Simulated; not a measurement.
# Si₂+ (quartet): PBE, BLYP, r2SCAN over a scan of the distance Si1–Si2, cc-pVDZ

How well do these functionals follow the top wave-function level for Si₂+ (quartet) over a scan of the distance Si1–Si2?

The runs use an electronic-structure code, Gaussian basis; cc-pVDZ, all electrons in the functionals.

The runs, in order: PBE, BLYP, r2SCAN, at 1.821 Å; 2.054 Å; 2.273 Å; 2.555 Å; 2.824 Å; 3.177 Å; 3.679 Å; 4.299 Å; 5.072 Å; 6.171 Å; 7.771 Å.

22 further runs of the same task are left out: 17 that didn't finish, 5 set aside as unsound or not needed.

### 1 What is computed

The geometry derives from a PBE0/def2-TZVP stationary point (not a proven minimum). One bond is set to the value named and the two fragments are kept rigid.

2 atoms, charge 1, spin multiplicity 4.

Atoms are counted from 1 here; the program's logs count them from 0.

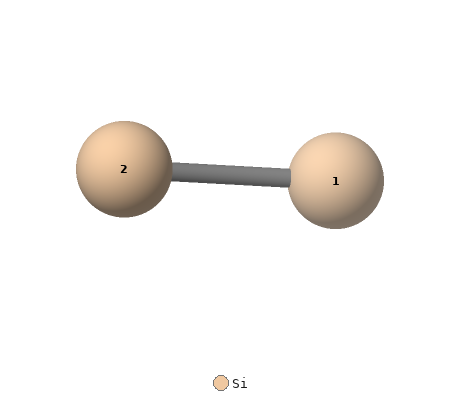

The geometry (silicon light orange); atoms are numbered from 1 in the order of the file.

No dispersion term is added.

The geometry shown and the zero of energy belong to the point 2.273 Å. The yardstick, FCI, and other wave-function levels (R restricted, U unrestricted, valence and pair active spaces) come from earlier runs.

### 2 PBE, 1.821 Å

Input file in.yaml:

```yaml
crystal:
  periodic: [false, false, false]
  atoms:
    - {symbol: Si, position_ang: [0.000000, 0.000000, 0.000000]}
    - {symbol: Si, position_ang: [0.000000, 0.000000, 1.821000]}
basis:
  gaussian: {orbitals: cc-pVDZ}
total_charge: 1
magnetization: {spin_polarized: true, initial_magnetization: 3}
hamiltonian: {xc: {name: PBE}}
output: {orbitals: {seedname: orbitals}}
```

Launch:

```bash
$ dft run in.yaml --threads 1 --pin off --events-out ev --progress --plain --max-ram 2393MiB
```

What it wrote, cut to the lines that bear on the results:

```text
Functional definition: PBE
  name "PBE"
  cite "Perdew, Burke & Ernzerhof, Phys. Rev. Lett. 77, 3865 (1996) doi:10.1103/PhysRevLett.77.3865"
  parent pbe
[...]
370 factors; integrals over basis functions are off by at most 1.2e-3 eV
[...]
mean field -15733.15648530 eV, -578.1828365181 hartree, gradient 1.9e-6 eV, S^2 3.750232; 0 other end points of the search recorded, 0 dependent functions left out
reference -15733.15651154 eV, -578.1828374826 hartree; 15, 12 occupied and 21, 24 virtual orbitals, 370 factors
Total energy: -15733.15651154 eV, -578.1828374826 hartree
```

It took 0.63 s on 1 thread of Arm Neoverse V2, shared host.

From the report: ⟨S²⟩ of the determinant 3.750 (pure quartet: 3.75).

### 3 PBE, 2.054 Å

in.yaml, as its differences from that of step 2:

```diff
@@ -4,3 +4,3 @@
     - {symbol: Si, position_ang: [0.000000, 0.000000, 0.000000]}
-    - {symbol: Si, position_ang: [0.000000, 0.000000, 1.821000]}
+    - {symbol: Si, position_ang: [0.000000, 0.000000, 2.054000]}
 basis:
```

Launched as before.

What it wrote, cut to the lines that bear on the results:

```text
Functional definition: PBE
  name "PBE"
  cite "Perdew, Burke & Ernzerhof, Phys. Rev. Lett. 77, 3865 (1996) doi:10.1103/PhysRevLett.77.3865"
  parent pbe
[...]
370 factors; integrals over basis functions are off by at most 9.8e-4 eV
[...]
mean field -15735.24254520 eV, -578.2594978055 hartree, gradient 2.7e-6 eV, S^2 3.750160; 0 other end points of the search recorded, 0 dependent functions left out
reference -15735.24257269 eV, -578.2594988158 hartree; 15, 12 occupied and 21, 24 virtual orbitals, 370 factors
Total energy: -15735.24257269 eV, -578.2594988158 hartree
```

Run time: 0.6 s. Hardware: 1 thread of Arm Neoverse V2, shared host.

From the report: ⟨S²⟩ of the determinant 3.750 (pure quartet: 3.75).

### 4 PBE, 2.273 Å

in.yaml, as its differences from that of step 3:

```diff
@@ -4,3 +4,3 @@
     - {symbol: Si, position_ang: [0.000000, 0.000000, 0.000000]}
-    - {symbol: Si, position_ang: [0.000000, 0.000000, 2.054000]}
+    - {symbol: Si, position_ang: [0.000000, 0.000000, 2.272600]}
 basis:
```

The command is unchanged.

What it wrote, cut to the lines that bear on the results:

```text
Functional definition: PBE
  name "PBE"
  cite "Perdew, Burke & Ernzerhof, Phys. Rev. Lett. 77, 3865 (1996) doi:10.1103/PhysRevLett.77.3865"
  parent pbe
[...]
370 factors; integrals over basis functions are off by at most 9.4e-4 eV
[...]
mean field -15735.74012500 eV, -578.2777835261 hartree, gradient 1.9e-6 eV, S^2 3.750142; 0 other end points of the search recorded, 0 dependent functions left out
reference -15735.74015375 eV, -578.2777845826 hartree; 15, 12 occupied and 21, 24 virtual orbitals, 370 factors
Total energy: -15735.74015375 eV, -578.2777845826 hartree
```

It took 0.6 s on 1 thread of Arm Neoverse V2, shared host.

From the report: ⟨S²⟩ of the determinant 3.750 (pure quartet: 3.75).

### 5 PBE, 2.555 Å

in.yaml, as its differences from that of step 4:

```diff
@@ -4,3 +4,3 @@
     - {symbol: Si, position_ang: [0.000000, 0.000000, 0.000000]}
-    - {symbol: Si, position_ang: [0.000000, 0.000000, 2.272600]}
+    - {symbol: Si, position_ang: [0.000000, 0.000000, 2.555000]}
 basis:
```

Launched as before.

What it wrote, cut to the lines that bear on the results:

```text
Functional definition: PBE
  name "PBE"
  cite "Perdew, Burke & Ernzerhof, Phys. Rev. Lett. 77, 3865 (1996) doi:10.1103/PhysRevLett.77.3865"
  parent pbe
[...]
370 factors; integrals over basis functions are off by at most 1.3e-3 eV
[...]
mean field -15735.55276238 eV, -578.2708980768 hartree, gradient 4.8e-6 eV, S^2 3.750171; 0 other end points of the search recorded, 0 dependent functions left out
reference -15735.55279287 eV, -578.2708991974 hartree; 15, 12 occupied and 21, 24 virtual orbitals, 370 factors
Total energy: -15735.55279287 eV, -578.2708991974 hartree
```

Run time: 0.66 s. Hardware: 1 thread of Arm Neoverse V2, shared host.

From the report: ⟨S²⟩ of the determinant 3.750 (pure quartet: 3.75).

From 2.273 Å: +18.1 kJ/mol.

### 6 PBE, 2.824 Å

in.yaml, as its differences from that of step 5:

```diff
@@ -4,3 +4,3 @@
     - {symbol: Si, position_ang: [0.000000, 0.000000, 0.000000]}
-    - {symbol: Si, position_ang: [0.000000, 0.000000, 2.555000]}
+    - {symbol: Si, position_ang: [0.000000, 0.000000, 2.824000]}
 basis:
```

Same command.

What it wrote, cut to the lines that bear on the results:

```text
Functional definition: PBE
  name "PBE"
  cite "Perdew, Burke & Ernzerhof, Phys. Rev. Lett. 77, 3865 (1996) doi:10.1103/PhysRevLett.77.3865"
  parent pbe
[...]
370 factors; integrals over basis functions are off by at most 1.2e-3 eV
[...]
mean field -15735.10392172 eV, -578.2544034868 hartree, gradient 6.1e-6 eV, S^2 3.750193; 2 other end points of the search recorded, 0 dependent functions left out
reference -15735.10395387 eV, -578.2544046682 hartree; 15, 12 occupied and 21, 24 virtual orbitals, 370 factors
Total energy: -15735.10395387 eV, -578.2544046682 hartree
```

Run time: 0.75 s. Hardware: 1 thread of Arm Neoverse V2, shared host.

From the report: ⟨S²⟩ of the determinant 3.750 (pure quartet: 3.75).

From 2.273 Å: +61.4 kJ/mol.

### 7 PBE, 3.177 Å

in.yaml, as its differences from that of step 6:

```diff
@@ -4,3 +4,3 @@
     - {symbol: Si, position_ang: [0.000000, 0.000000, 0.000000]}
-    - {symbol: Si, position_ang: [0.000000, 0.000000, 2.824000]}
+    - {symbol: Si, position_ang: [0.000000, 0.000000, 3.177000]}
 basis:
```

The command is unchanged.

What it wrote, cut to the lines that bear on the results:

```text
Functional definition: PBE
  name "PBE"
  cite "Perdew, Burke & Ernzerhof, Phys. Rev. Lett. 77, 3865 (1996) doi:10.1103/PhysRevLett.77.3865"
  parent pbe
[...]
370 factors; integrals over basis functions are off by at most 1.1e-3 eV
[...]
mean field -15734.50694947 eV, -578.2324651610 hartree, gradient 1.3e-5 eV, S^2 3.750167; 12 other end points of the search recorded, 0 dependent functions left out
reference -15734.50698344 eV, -578.2324664096 hartree; 15, 12 occupied and 21, 24 virtual orbitals, 370 factors
Total energy: -15734.50698344 eV, -578.2324664096 hartree
```

Wall time 2.3 s (1 thread of Arm Neoverse V2, shared host).

From the report: ⟨S²⟩ of the determinant 3.750 (pure quartet: 3.75).

From 2.273 Å: +119.0 kJ/mol.

### 8 PBE, 3.679 Å

in.yaml, as its differences from that of step 7:

```diff
@@ -4,3 +4,3 @@
     - {symbol: Si, position_ang: [0.000000, 0.000000, 0.000000]}
-    - {symbol: Si, position_ang: [0.000000, 0.000000, 3.177000]}
+    - {symbol: Si, position_ang: [0.000000, 0.000000, 3.679000]}
 basis:
```

Same command.

What it wrote, cut to the lines that bear on the results:

```text
Functional definition: PBE
  name "PBE"
  cite "Perdew, Burke & Ernzerhof, Phys. Rev. Lett. 77, 3865 (1996) doi:10.1103/PhysRevLett.77.3865"
  parent pbe
[...]
370 factors; integrals over basis functions are off by at most 5.1e-4 eV
[...]
mean field -15733.87305696 eV, -578.2091700411 hartree, gradient 1.2e-6 eV, S^2 3.750089; 14 other end points of the search recorded, 0 dependent functions left out
reference -15733.87309269 eV, -578.2091713540 hartree; 15, 12 occupied and 21, 24 virtual orbitals, 370 factors
Total energy: -15733.87309269 eV, -578.2091713540 hartree
```

It took 3.7 s on 1 thread of Arm Neoverse V2, shared host.

From the report: ⟨S²⟩ of the determinant 3.750 (pure quartet: 3.75).

From 2.273 Å: +180.1 kJ/mol.

### 9 PBE, 4.299 Å

in.yaml, as its differences from that of step 8:

```diff
@@ -4,3 +4,3 @@
     - {symbol: Si, position_ang: [0.000000, 0.000000, 0.000000]}
-    - {symbol: Si, position_ang: [0.000000, 0.000000, 3.679000]}
+    - {symbol: Si, position_ang: [0.000000, 0.000000, 4.299000]}
 basis:
```

Launched as before.

What it wrote, cut to the lines that bear on the results:

```text
Functional definition: PBE
  name "PBE"
  cite "Perdew, Burke & Ernzerhof, Phys. Rev. Lett. 77, 3865 (1996) doi:10.1103/PhysRevLett.77.3865"
  parent pbe
[...]
370 factors; integrals over basis functions are off by at most 2.0e-4 eV
[...]
mean field -15733.43412576 eV, -578.1930396169 hartree, gradient 7.8e-6 eV, S^2 3.753269; 23 other end points of the search recorded, 0 dependent functions left out
reference -15733.43416282 eV, -578.1930409790 hartree; 15, 12 occupied and 21, 24 virtual orbitals, 370 factors
Total energy: -15733.43416282 eV, -578.1930409790 hartree
```

Wall time 6 s (1 thread of Arm Neoverse V2, shared host).

From the report: ⟨S²⟩ of the determinant 3.753 (pure quartet: 3.75).

From 2.273 Å: +222.5 kJ/mol.

### 10 PBE, 5.072 Å

in.yaml, as its differences from that of step 9:

```diff
@@ -4,3 +4,3 @@
     - {symbol: Si, position_ang: [0.000000, 0.000000, 0.000000]}
-    - {symbol: Si, position_ang: [0.000000, 0.000000, 4.299000]}
+    - {symbol: Si, position_ang: [0.000000, 0.000000, 5.072000]}
 basis:
```

Same command.

What it wrote, cut to the lines that bear on the results:

```text
Functional definition: PBE
  name "PBE"
  cite "Perdew, Burke & Ernzerhof, Phys. Rev. Lett. 77, 3865 (1996) doi:10.1103/PhysRevLett.77.3865"
  parent pbe
[...]
370 factors; integrals over basis functions are off by at most 3.3e-4 eV
[...]
mean field -15733.25542598 eV, -578.1864725212 hartree, gradient 9.1e-7 eV, S^2 3.755032; 14 other end points of the search recorded, 0 dependent functions left out
reference -15733.25546401 eV, -578.1864739187 hartree; 15, 12 occupied and 21, 24 virtual orbitals, 370 factors
Total energy: -15733.25546401 eV, -578.1864739187 hartree
```

Wall time 8.5 s (1 thread of Arm Neoverse V2, shared host).

From the report: ⟨S²⟩ of the determinant 3.755 (pure quartet: 3.75).

From 2.273 Å: +239.7 kJ/mol.

### 11 PBE, 6.171 Å

in.yaml, as its differences from that of step 10:

```diff
@@ -4,3 +4,3 @@
     - {symbol: Si, position_ang: [0.000000, 0.000000, 0.000000]}
-    - {symbol: Si, position_ang: [0.000000, 0.000000, 5.072000]}
+    - {symbol: Si, position_ang: [0.000000, 0.000000, 6.171000]}
 basis:
```

The command is unchanged.

What it wrote, cut to the lines that bear on the results:

```text
Functional definition: PBE
  name "PBE"
  cite "Perdew, Burke & Ernzerhof, Phys. Rev. Lett. 77, 3865 (1996) doi:10.1103/PhysRevLett.77.3865"
  parent pbe
[...]
370 factors; integrals over basis functions are off by at most 2.1e-4 eV
[...]
mean field -15733.23392848 eV, -578.1856825028 hartree, gradient 2.2e-6 eV, S^2 3.755211; 21 other end points of the search recorded, 0 dependent functions left out
reference -15733.23397003 eV, -578.1856840296 hartree; 15, 12 occupied and 21, 24 virtual orbitals, 370 factors
Total energy: -15733.23397003 eV, -578.1856840296 hartree
```

Wall time 14 s (1 thread of Arm Neoverse V2, shared host).

From the report: ⟨S²⟩ of the determinant 3.755 (pure quartet: 3.75).

From 2.273 Å: +241.8 kJ/mol.

### 12 PBE, 7.771 Å

in.yaml, as its differences from that of step 11:

```diff
@@ -4,3 +4,3 @@
     - {symbol: Si, position_ang: [0.000000, 0.000000, 0.000000]}
-    - {symbol: Si, position_ang: [0.000000, 0.000000, 6.171000]}
+    - {symbol: Si, position_ang: [0.000000, 0.000000, 7.771000]}
 basis:
```

Same command.

What it wrote, cut to the lines that bear on the results:

```text
Functional definition: PBE
  name "PBE"
  cite "Perdew, Burke & Ernzerhof, Phys. Rev. Lett. 77, 3865 (1996) doi:10.1103/PhysRevLett.77.3865"
  parent pbe
[...]
370 factors; integrals over basis functions are off by at most 9.6e-5 eV
[...]
mean field -15733.32084932 eV, -578.1888767844 hartree, gradient 3.4e-6 eV, S^2 3.755217; 19 other end points of the search recorded, 0 dependent functions left out
reference -15733.32089490 eV, -578.1888784596 hartree; 15, 12 occupied and 21, 24 virtual orbitals, 370 factors
Total energy: -15733.32089490 eV, -578.1888784596 hartree
```

Wall time 36 s (1 thread of Arm Neoverse V2, shared host).

From the report: ⟨S²⟩ of the determinant 3.755 (pure quartet: 3.75).

From 2.273 Å: +233.4 kJ/mol.

### 13 BLYP, 1.821 Å

Input file in.yaml:

```yaml
crystal:
  periodic: [false, false, false]
  atoms:
    - {symbol: Si, position_ang: [0.000000, 0.000000, 0.000000]}
    - {symbol: Si, position_ang: [0.000000, 0.000000, 1.821000]}
basis:
  gaussian: {orbitals: cc-pVDZ}
total_charge: 1
magnetization: {spin_polarized: true, initial_magnetization: 3}
hamiltonian: {xc: {name: BLYP}}
```

The command is unchanged.

What it wrote, cut to the lines that bear on the results:

```text
Functional definition: BLYP
  name "BLYP"
  cite "Becke, Phys. Rev. A 38, 3098 (1988) doi:10.1103/PhysRevA.38.3098"
  cite "Lee, Yang & Parr, Phys. Rev. B 37, 785 (1988) doi:10.1103/PhysRevB.37.785"
[...]
370 factors; integrals over basis functions are off by at most 1.2e-3 eV
[...]
mean field -15741.35779621 eV, -578.4842291351 hartree, gradient 2.3e-5 eV, S^2 3.750334; 0 other end points of the search recorded, 0 dependent functions left out
reference -15741.35801654 eV, -578.4842372320 hartree; 15, 12 occupied and 21, 24 virtual orbitals, 370 factors
Total energy: -15741.35801654 eV, -578.4842372320 hartree
```

Wall time 0.61 s (1 thread of Arm Neoverse V2, shared host).

From the report: ⟨S²⟩ of the determinant 3.750 (pure quartet: 3.75).

### 14 BLYP, 2.054 Å

in.yaml, as its differences from that of step 13:

```diff
@@ -4,3 +4,3 @@
     - {symbol: Si, position_ang: [0.000000, 0.000000, 0.000000]}
-    - {symbol: Si, position_ang: [0.000000, 0.000000, 1.821000]}
+    - {symbol: Si, position_ang: [0.000000, 0.000000, 2.054000]}
 basis:
```

Launched as before.

What it wrote, cut to the lines that bear on the results:

```text
Functional definition: BLYP
  name "BLYP"
  cite "Becke, Phys. Rev. A 38, 3098 (1988) doi:10.1103/PhysRevA.38.3098"
  cite "Lee, Yang & Parr, Phys. Rev. B 37, 785 (1988) doi:10.1103/PhysRevB.37.785"
[...]
370 factors; integrals over basis functions are off by at most 9.8e-4 eV
[...]
mean field -15743.46923518 eV, -578.5618230861 hartree, gradient 1.8e-6 eV, S^2 3.750276; 0 other end points of the search recorded, 0 dependent functions left out
reference -15743.46946378 eV, -578.5618314869 hartree; 15, 12 occupied and 21, 24 virtual orbitals, 370 factors
Total energy: -15743.46946378 eV, -578.5618314869 hartree
```

It took 0.6 s on 1 thread of Arm Neoverse V2, shared host.

From the report: ⟨S²⟩ of the determinant 3.750 (pure quartet: 3.75).

(Part 1 of 3 ends here.)
